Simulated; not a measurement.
**Run report: Al2H3SOF, molecular dynamics**

Al2H3SOF, SMILES [OH][Al]([SH])[AlH][F], computed with RKS BLYP-d4/def2-SVP.

The geometry comes from this level: PBE0-D4/def2-TZVP.

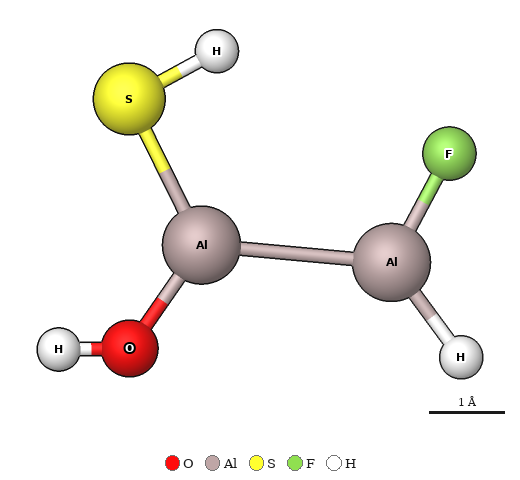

The starting structure (ball-and-stick view, seen on its broad side). Sticks mark near contacts. Bond lengths as drawn: Al–Al 2.57 Å, Al–F 1.66 Å, Al–H 1.58 Å, Al–O 1.69 Å, Al–S 2.19 Å, H–O 0.96 Å and H–S 1.34 Å.

**Results in brief**

| quantity | value |
| --- | --- |
| outcome | finished |
| mean temperature over the second half | 624 K |
| trajectory | 30 steps, 15 fs |
| ensemble | nvt_nose_hoover |
| temperature in the input | 1000 K |
| time step | 0.5 fs |
| potential energy (last step) | −28834.3619 eV |
| mean-field energy (last step) | −28834.0180 eV |
| dispersion energy (last step) | −0.3439 eV |
| SCF solution under orbital rotations (last step) | stable |
| largest force (length of the vector) (last step) | 2.392 eV/Å |
| dipole moment (last step) | 2.17 D |
| hardware | 2 threads of Arm Neoverse V2, 23 GiB of memory available, shared host |
| wall time | 52 s (CPU time 1.7 min) |
| peak memory | 0.43 GiB |

**Remarks**

So short a trajectory is not equilibrated. The temperature stays far from the 1000 K of the thermostat over the second half: the run isn't equilibrated.

**The input**
```yaml
crystal:
  periodic: [false, false, false]
  atoms:
    - {symbol: O, position_ang: [-2.091334, -0.910061, -0.081470]}
    - {symbol: Al, position_ang: [-0.710227, 0.050096, 0.122450]}
    - {symbol: S, position_ang: [-0.932894, 2.045876, 1.000931]}
    - {symbol: Al, position_ang: [1.586497, -0.854694, -0.599198]}
    - {symbol: F, position_ang: [2.820804, 0.212885, -0.302949]}
    - {symbol: H, position_ang: [-2.983431, -0.661611, 0.156070]}
    - {symbol: H, position_ang: [0.387043, 2.287789, 0.913623]}
    - {symbol: H, position_ang: [2.015742, -2.227280, -1.265256]}
basis:
  gaussian: {orbitals: def2-SVP}
hamiltonian: {xc: {name: BLYP}, dispersion: d4}
md: {timestep: 0.5 fs, n_steps: 30, ensemble: nvt_nose_hoover, temperature: 1000, initial_velocities: maxwell_boltzmann, seed: 642}
```

Run as:
```bash
dft run in.yaml --threads 2 --pin off --events-out ev --progress --plain --max-ram 4352MiB
```

**The program's output**
```
Functional definition: BLYP
  name "BLYP"
  cite "Becke, Phys. Rev. A 38, 3098 (1988) doi:10.1103/PhysRevA.38.3098"
  cite "Lee, Yang & Parr, Phys. Rev. B 37, 785 (1988) doi:10.1103/PhysRevB.37.785"
  parameter beta = 0.0042
  parameter a = 0.04918
  parameter b = 0.132
  parameter c = 0.2533
  parameter d = 0.349
  exchange = b88_x(beta = beta)
  correlation = lyp_c(a = a, b = b, c = c, d = d)
1056 factors; their error is unknown
mean field evaluation 1: about -28824.3369 eV, gradient 7.5e1 eV
mean field evaluation 2: about -28721.4883 eV, gradient 2.1e2 eV
mean field evaluation 4: about -28833.0948 eV, gradient 2.4e1 eV
mean field evaluation 8: about -28834.4419 eV, gradient 1.7e-1 eV
mean field evaluation 16: about -28834.3781 eV, gradient 2.5e-4 eV
mean field -28834.37811943 eV, -1059.6438512457 hartree, gradient 3.9e-5 eV, S^2 0.000000; 0 other end points of the search recorded, 0 dependent functions left out
the calculation of the forces begins
reference -28834.37848705 eV, -1059.6438647553 hartree; 31, 31 occupied and 66, 66 virtual orbitals, 1056 factors
md step     0: t =     0.00 fs  T =  1000.0 K  F+E_penalty+E_count = -28834.73267425 eV  E_kin = 0.775560 eV  conserved = -28833.95711425 eV  (28 SCF iters)
these checks for a lower state are left out or cut short: starts, cluster_reference, orbital_swaps, neighbouring_geometries, increment
1056 factors; their error is unknown
mean field -28834.38216390 eV, -1059.6439998771 hartree, gradient 1.1e-5 eV, S^2 0.000000; 0 other end points of the search recorded, 0 dependent functions left out
the calculation of the forces begins
reference -28834.38253268 eV, -1059.6440134294 hartree; 31, 31 occupied and 66, 66 virtual orbitals, 1056 factors
md step     1: t =     0.50 fs  T =  1004.6 K  F+E_penalty+E_count = -28834.73628852 eV  E_kin = 0.779143 eV  conserved = -28833.95714528 eV  (30 SCF iters, 3 dispersion substeps)
[... from here on the SCF iterations and repeated set-up lines of each step are left out, up to the last step ...]
md step     2: t =     1.00 fs  T =   994.1 K  F+E_penalty+E_count = -28834.72786079 eV  E_kin = 0.771006 eV  conserved = -28833.95685494 eV  (30 SCF iters, 3 dispersion substeps)
md step     3: t =     1.50 fs  T =   973.6 K  F+E_penalty+E_count = -28834.71153135 eV  E_kin = 0.755109 eV  conserved = -28833.95642257 eV  (30 SCF iters, 3 dispersion substeps)
md step     4: t =     2.00 fs  T =   951.3 K  F+E_penalty+E_count = -28834.69380228 eV  E_kin = 0.737760 eV  conserved = -28833.95604329 eV  (31 SCF iters, 3 dispersion substeps)
md step     5: t =     2.50 fs  T =   934.4 K  F+E_penalty+E_count = -28834.68052909 eV  E_kin = 0.724687 eV  conserved = -28833.95584632 eV  (31 SCF iters, 3 dispersion substeps)
md step     6: t =     3.00 fs  T =   927.0 K  F+E_penalty+E_count = -28834.67483449 eV  E_kin = 0.718968 eV  conserved = -28833.95587567 eV  (31 SCF iters, 3 dispersion substeps)
md step     7: t =     3.50 fs  T =   928.7 K  F+E_penalty+E_count = -28834.67631821 eV  E_kin = 0.720227 eV  conserved = -28833.95610827 eV  (31 SCF iters, 3 dispersion substeps)
md step     8: t =     4.00 fs  T =   934.7 K  F+E_penalty+E_count = -28834.68136976 eV  E_kin = 0.724922 eV  conserved = -28833.95647454 eV  (30 SCF iters, 3 dispersion substeps)
md step     9: t =     4.50 fs  T =   938.0 K  F+E_penalty+E_count = -28834.68427551 eV  E_kin = 0.727444 eV  conserved = -28833.95687114 eV  (30 SCF iters, 3 dispersion substeps)
md step    10: t =     5.00 fs  T =   930.7 K  F+E_penalty+E_count = -28834.67891591 eV  E_kin = 0.721807 eV  conserved = -28833.95716434 eV  (31 SCF iters, 3 dispersion substeps)
md step    11: t =     5.50 fs  T =   907.5 K  F+E_penalty+E_count = -28834.66092879 eV  E_kin = 0.703792 eV  conserved = -28833.95720906 eV  (31 SCF iters, 3 dispersion substeps)
md step    12: t =     6.00 fs  T =   867.9 K  F+E_penalty+E_count = -28834.62993944 eV  E_kin = 0.673114 eV  conserved = -28833.95691802 eV  (31 SCF iters, 3 dispersion substeps)
md step    13: t =     6.50 fs  T =   818.2 K  F+E_penalty+E_count = -28834.59077273 eV  E_kin = 0.634526 eV  conserved = -28833.95636201 eV  (31 SCF iters, 3 dispersion substeps)
md step    14: t =     7.00 fs  T =   769.1 K  F+E_penalty+E_count = -28834.55218086 eV  E_kin = 0.596515 eV  conserved = -28833.95580869 eV  (30 SCF iters, 3 dispersion substeps)
md step    15: t =     7.50 fs  T =   731.5 K  F+E_penalty+E_count = -28834.52271023 eV  E_kin = 0.567310 eV  conserved = -28833.95557623 eV  (31 SCF iters, 3 dispersion substeps)
md step    16: t =     8.00 fs  T =   709.7 K  F+E_penalty+E_count = -28834.50596705 eV  E_kin = 0.550405 eV  conserved = -28833.95577650 eV  (31 SCF iters, 3 dispersion substeps)
md step    17: t =     8.50 fs  T =   700.1 K  F+E_penalty+E_count = -28834.49896021 eV  E_kin = 0.543001 eV  conserved = -28833.95621994 eV  (31 SCF iters, 3 dispersion substeps)
md step    18: t =     9.00 fs  T =   694.4 K  F+E_penalty+E_count = -28834.49485003 eV  E_kin = 0.538565 eV  conserved = -28833.95659981 eV  (30 SCF iters, 3 dispersion substeps)
md step    19: t =     9.50 fs  T =   684.9 K  F+E_penalty+E_count = -28834.48753080 eV  E_kin = 0.531174 eV  conserved = -28833.95673246 eV  (31 SCF iters, 3 dispersion substeps)
md step    20: t =    10.00 fs  T =   668.4 K  F+E_penalty+E_count = -28834.47454703 eV  E_kin = 0.518363 eV  conserved = -28833.95662749 eV  (31 SCF iters, 3 dispersion substeps)
md step    21: t =    10.50 fs  T =   646.3 K  F+E_penalty+E_count = -28834.45715160 eV  E_kin = 0.501267 eV  conserved = -28833.95640382 eV  (31 SCF iters, 3 dispersion substeps)
md step    22: t =    11.00 fs  T =   622.8 K  F+E_penalty+E_count = -28834.43859784 eV  E_kin = 0.483011 eV  conserved = -28833.95618649 eV  (31 SCF iters, 3 dispersion substeps)
md step    23: t =    11.50 fs  T =   601.9 K  F+E_penalty+E_count = -28834.42220470 eV  E_kin = 0.466837 eV  conserved = -28833.95605469 eV  (31 SCF iters, 3 dispersion substeps)
md step    24: t =    12.00 fs  T =   586.4 K  F+E_penalty+E_count = -28834.41004847 eV  E_kin = 0.454792 eV  conserved = -28833.95603792 eV  (31 SCF iters, 3 dispersion substeps)
md step    25: t =    12.50 fs  T =   576.6 K  F+E_penalty+E_count = -28834.40242386 eV  E_kin = 0.447176 eV  conserved = -28833.95612969 eV  (31 SCF iters, 3 dispersion substeps)
md step    26: t =    13.00 fs  T =   570.7 K  F+E_penalty+E_count = -28834.39790783 eV  E_kin = 0.442600 eV  conserved = -28833.95629935 eV  (31 SCF iters, 3 dispersion substeps)
md step    27: t =    13.50 fs  T =   565.4 K  F+E_penalty+E_count = -28834.39386141 eV  E_kin = 0.438477 eV  conserved = -28833.95649329 eV  (31 SCF iters, 3 dispersion substeps)
md step    28: t =    14.00 fs  T =   556.9 K  F+E_penalty+E_count = -28834.38733183 eV  E_kin = 0.431936 eV  conserved = -28833.95663096 eV  (31 SCF iters, 3 dispersion substeps)
md step    29: t =    14.50 fs  T =   543.0 K  F+E_penalty+E_count = -28834.37636681 eV  E_kin = 0.421121 eV  conserved = -28833.95661435 eV  (31 SCF iters, 3 dispersion substeps)
these checks for a lower state are left out or cut short: starts, cluster_reference, orbital_swaps, neighbouring_geometries, increment
1056 factors; their error is unknown
mean field -28834.01763873 eV, -1059.6306038240 hartree, gradient 1.8e-5 eV, S^2 0.000000; 0 other end points of the search recorded, 0 dependent functions left out
the calculation of the forces begins
reference -28834.01801429 eV, -1059.6306176257 hartree; 31, 31 occupied and 66, 66 virtual orbitals, 1056 factors
1056 factors; their error is unknown
mean field evaluation 256: about -28834.0073 eV, gradient 5.1e0 eV
mean field -28834.01763873 eV, -1059.6306038240 hartree, gradient 1.8e-5 eV, S^2 0.000000; 1 other end points of the search recorded, 0 dependent functions left out
the calculation of the forces begins
reference -28834.01801429 eV, -1059.6306176257 hartree; 31, 31 occupied and 66, 66 virtual orbitals, 1056 factors
md step    30: t =    15.00 fs  T =   524.3 K  F+E_penalty+E_count = -28834.36151673 eV  E_kin = 0.406645 eV  conserved = -28833.95637827 eV  (29 SCF iters, 3 dispersion substeps)
```

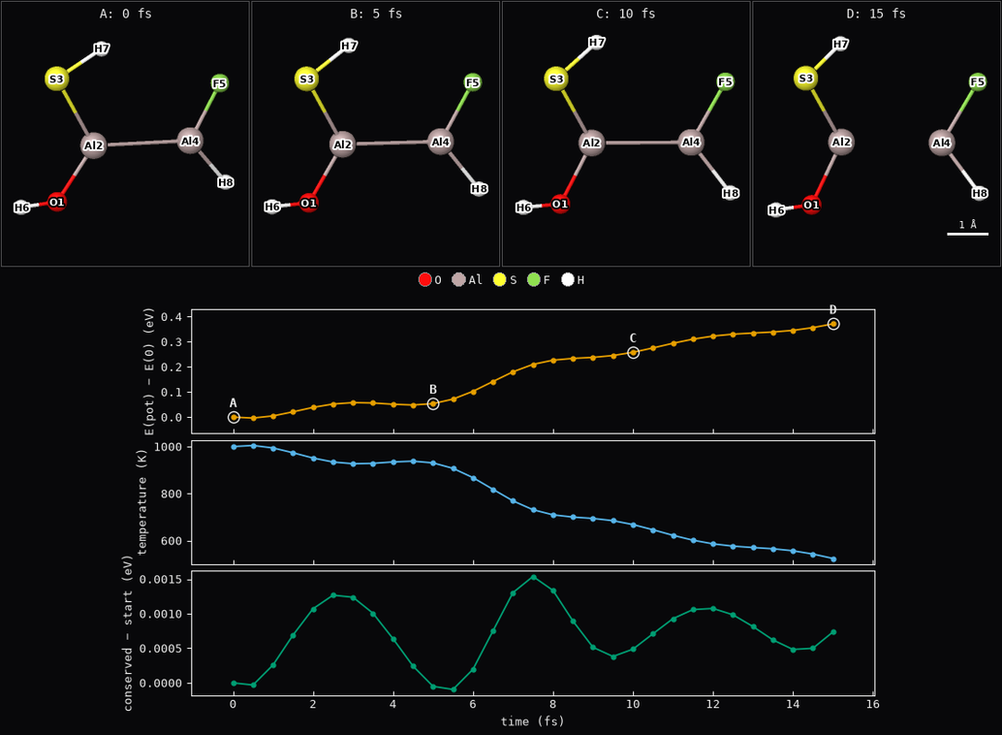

Frames of the molecular dynamics (ball-and-stick, seen at a tilt) above the curves, on which the letters mark them. The trajectory kept here has 31 frames over 15 fs. The temperature starts at 1000 K, ranges from 524 to 1005 K and averages 624 K over the second half. The potential energy ends 0.371 eV above its first value. The conserved quantity stays within 0.0016 eV. After an unweighted best fit of the last frame on the first, the root-mean-square displacement is 0.22 Å.

```
Total energy: -28834.36189229 eV, -1059.6432549092 hartree
Atom 0 at    -2.047417    -1.019938    -0.125185 Å, force     1.151803     0.629100     0.086982 eV/Å
Atom 1 at    -0.760954     0.163550     0.125593 Å, force     0.365779    -1.878268    -1.100641 eV/Å
Atom 2 at    -0.988312     2.075031     1.062556 Å, force    -1.353219     0.576576     0.910140 eV/Å
Atom 3 at     1.572445    -0.905953    -0.631958 Å, force     1.172471     1.706346     1.198449 eV/Å
Atom 4 at     2.982283     0.174191    -0.341167 Å, force    -1.680105    -1.272254    -0.571336 eV/Å
Atom 5 at    -2.930497    -0.762861     0.149815 Å, force    -0.869025     0.051993     0.187885 eV/Å
Atom 6 at     0.158097     2.486338     0.557176 Å, force     1.133904     0.367852    -0.414692 eV/Å
Atom 7 at     1.947804    -2.443392    -0.655653 Å, force     0.078393    -0.181346    -0.296786 eV/Å
Dipole moment:    -0.422541     0.077552    -0.139638 e Å
```

**Trajectory as extended XYZ (Å, eV, eV/Å), 12 of the 31 frames kept, from step=0 to step=30**
```
8
Properties=species:S:1:pos:R:3:forces:R:3 step=0 time_fs=0.0 energy=-28834.73267 temperature=1000.0
O    -2.0913   -0.9101   -0.0815    0.1214  -0.6092  -0.2771
Al   -0.7102    0.0501    0.1225    0.7320   0.0589  -0.0836
S    -0.9329    2.0459    1.0009   -0.5211   0.2756   0.1922
Al    1.5865   -0.8547   -0.5992   -0.8157  -0.4525  -0.0839
F     2.8208    0.2129   -0.3029    0.7364   0.6042   0.1616
H    -2.9834   -0.6616    0.1561   -0.8159   0.1496   0.1844
H     0.3870    2.2878    0.9136    0.5080   0.1030  -0.0291
H     2.0157   -2.2273   -1.2653    0.0549  -0.1296  -0.0644
8
Properties=species:S:1:pos:R:3:forces:R:3 step=3 time_fs=1.5 energy=-28834.71153 temperature=973.6
O    -2.0824   -0.9219   -0.0870   -1.6673  -0.0917   0.2211
Al   -0.7183    0.0643    0.1249    0.8570  -0.1050  -0.2142
S    -0.9375    2.0463    1.0061   -1.1912   0.2766   0.3352
Al    1.5835   -0.8610   -0.6042   -0.4017  -0.1829   0.0826
F     2.8400    0.2116   -0.3055    0.2894   0.2153   0.0179
H    -3.0057   -0.6479    0.1697    0.9534  -0.3604  -0.2976
H     0.3505    2.3114    0.8740    1.1394   0.2296  -0.1065
H     2.0135   -2.2791   -1.1985    0.0210   0.0185  -0.0384
8
Properties=species:S:1:pos:R:3:forces:R:3 step=5 time_fs=2.5 energy=-28834.68053 temperature=934.4
O    -2.0776   -0.9299   -0.0906   -2.1941   0.1362   0.4084
Al   -0.7233    0.0737    0.1265    0.9008  -0.2461  -0.3087
S    -0.9411    2.0467    1.0096   -1.2346   0.3516   0.4071
Al    1.5814   -0.8652   -0.6075   -0.1260  -0.0445   0.1831
F     2.8531    0.2109   -0.3071    0.0035  -0.0276  -0.0715
H    -3.0117   -0.6423    0.1759    1.5042  -0.5493  -0.4653
H     0.3388    2.3296    0.8464    1.1552   0.2380  -0.1340
H     2.0124   -2.3136   -1.1545   -0.0091   0.1417  -0.0192
8
Properties=species:S:1:pos:R:3:forces:R:3 step=8 time_fs=4.0 energy=-28834.68137 temperature=934.7
O    -2.0728   -0.9417   -0.0955   -1.8014   0.2266   0.4003
Al   -0.7302    0.0876    0.1286    0.9158  -0.5177  -0.4669
S    -0.9470    2.0475    1.0151   -0.6893   0.6107   0.4170
Al    1.5781   -0.8717   -0.6123    0.2591   0.1277   0.3314
F     2.8726    0.2098   -0.3097   -0.3910  -0.3546  -0.1921
H    -2.9943   -0.6438    0.1770    1.1968  -0.5161  -0.4084
H     0.3408    2.3610    0.8027    0.5640   0.0976  -0.0776
H     2.0104   -2.3624   -1.0888   -0.0540   0.3257  -0.0039
8
Properties=species:S:1:pos:R:3:forces:R:3 step=11 time_fs=5.5 energy=-28834.66093 temperature=907.5
O    -2.0703   -0.9532   -0.0999   -0.1555  -0.0171   0.0437
Al   -0.7363    0.1012    0.1303    0.8904  -0.8331  -0.6352
S    -0.9534    2.0488    1.0209    0.0987   0.9488   0.3320
Al    1.5750   -0.8780   -0.6169    0.5884   0.2880   0.4829
F     2.8916    0.2083   -0.3125   -0.7340  -0.6297  -0.2946
H    -2.9531   -0.6557    0.1699   -0.3282  -0.0933   0.0135
H     0.3545    2.3944    0.7574   -0.2714  -0.1337   0.0711
H     2.0072   -2.4043   -1.0233   -0.0884   0.4702  -0.0135
8
Properties=species:S:1:pos:R:3:forces:R:3 step=14 time_fs=7.0 energy=-28834.55218 temperature=769.1
O    -2.0680   -0.9648   -0.1043    1.5402  -0.3174  -0.3600
Al   -0.7418    0.1140    0.1315    0.8419  -1.1317  -0.7889
S    -0.9597    2.0507    1.0270    0.6553   1.2304   0.2357
Al    1.5723   -0.8841   -0.6210    0.8498   0.4598   0.6362
F     2.9099    0.2061   -0.3156   -1.0214  -0.8514  -0.3788
H    -2.9193   -0.6695    0.1632   -1.8933   0.3864   0.4789
H     0.3628    2.4249    0.7138   -0.8675  -0.3239   0.2241
H     2.0022   -2.4361   -0.9581   -0.1050   0.5478  -0.0473
8
Properties=species:S:1:pos:R:3:forces:R:3 step=16 time_fs=8.0 energy=-28834.50597 temperature=709.7
O    -2.0654   -0.9728   -0.1074    1.5317  -0.1828  -0.3029
Al   -0.7450    0.1221    0.1320    0.7985  -1.2953  -0.8714
S    -0.9637    2.0524    1.0311    0.8167   1.3500   0.1974
Al    1.5709   -0.8879   -0.6235    0.9846   0.5874   0.7363
F     2.9214    0.2041   -0.3180   -1.1819  -0.9707  -0.4252
H    -2.9169   -0.6748    0.1638   -1.7984   0.3480   0.4518
H     0.3588    2.4416    0.6871   -1.0466  -0.3920   0.2942
H     1.9976   -2.4509   -0.9151   -0.1046   0.5555  -0.0800
8
Properties=species:S:1:pos:R:3:forces:R:3 step=19 time_fs=9.5 energy=-28834.48753 temperature=684.9
O    -2.0601   -0.9848   -0.1124    0.0142   0.4679   0.2337
Al   -0.7493    0.1333    0.1321    0.7153  -1.4828  -0.9619
S    -0.9693    2.0557    1.0374    0.7369   1.4037   0.2074
Al    1.5695   -0.8933   -0.6268    1.1288   0.8042   0.8778
F     2.9376    0.2002   -0.3219   -1.3778  -1.1100  -0.4816
H    -2.9418   -0.6779    0.1715   -0.1517  -0.1940  -0.0571
H     0.3341    2.4597    0.6525   -0.9790  -0.3873   0.3193
H     1.9889   -2.4633   -0.8522   -0.0867   0.4983  -0.1375
8
Properties=species:S:1:pos:R:3:forces:R:3 step=22 time_fs=11.0 energy=-28834.43860 temperature=622.8
O    -2.0547   -0.9962   -0.1171   -1.2306   0.9873   0.6764
Al   -0.7531    0.1434    0.1315    0.6166  -1.6258  -1.0235
S    -0.9743    2.0599    1.0438    0.2817   1.2899   0.3273
Al    1.5690   -0.8980   -0.6293    1.2081   1.0526   1.0023
F     2.9521    0.1950   -0.3263   -1.5231  -1.2058  -0.5234
H    -2.9707   -0.6848    0.1782    1.2212  -0.6161  -0.4790
H     0.2889    2.4697    0.6245   -0.5234  -0.2452   0.2163
H     1.9784   -2.4650   -0.7922   -0.0505   0.3630  -0.1963
8
Properties=species:S:1:pos:R:3:forces:R:3 step=25 time_fs=12.5 energy=-28834.40242 temperature=576.6
O    -2.0509   -1.0063   -0.1209   -1.2835   1.1212   0.7470
Al   -0.7564    0.1521    0.1300    0.5155  -1.7473  -1.0683
S    -0.9792    2.0651    1.0505   -0.4655   1.0217   0.5683
Al    1.5695   -0.9019   -0.6311    1.2303   1.3213   1.1024
F     2.9650    0.1884   -0.3313   -1.6201  -1.2618  -0.5518
H    -2.9752   -0.7043    0.1752    1.3949  -0.6382  -0.5232
H     0.2329    2.4746    0.6009    0.2303   0.0156  -0.0274
H     1.9667   -2.4590   -0.7365   -0.0018   0.1674  -0.2470
8
Properties=species:S:1:pos:R:3:forces:R:3 step=27 time_fs=13.5 energy=-28834.39386 temperature=565.4
O    -2.0493   -1.0122   -0.1228   -0.6281   1.0085   0.5813
Al   -0.7583    0.1572    0.1285    0.4520  -1.8155  -1.0895
S    -0.9826    2.0689    1.0551   -0.9744   0.8063   0.7560
Al    1.5703   -0.9039   -0.6317    1.2189   1.4952   1.1521
F     2.9725    0.1832   -0.3351   -1.6591  -1.2782  -0.5638
H    -2.9617   -0.7250    0.1670    0.8130  -0.4432  -0.3360
H     0.1973    2.4777    0.5852    0.7449   0.2056  -0.2274
H     1.9589   -2.4528   -0.7022    0.0328   0.0212  -0.2727
8
Properties=species:S:1:pos:R:3:forces:R:3 step=30 time_fs=15.0 energy=-28834.36152 temperature=524.3
O    -2.0474   -1.0199   -0.1252    1.1518   0.6291   0.0870
Al   -0.7610    0.1636    0.1256    0.3658  -1.8783  -1.1006
S    -0.9883    2.0750    1.0626   -1.3532   0.5766   0.9101
Al    1.5724   -0.9060   -0.6320    1.1725   1.7063   1.1984
F     2.9823    0.1742   -0.3412   -1.6801  -1.2723  -0.5713
H    -2.9305   -0.7629    0.1498   -0.8690   0.0520   0.1879
H     0.1581    2.4863    0.5572    1.1339   0.3679  -0.4147
H     1.9478   -2.4434   -0.6557    0.0784  -0.1813  -0.2968
```
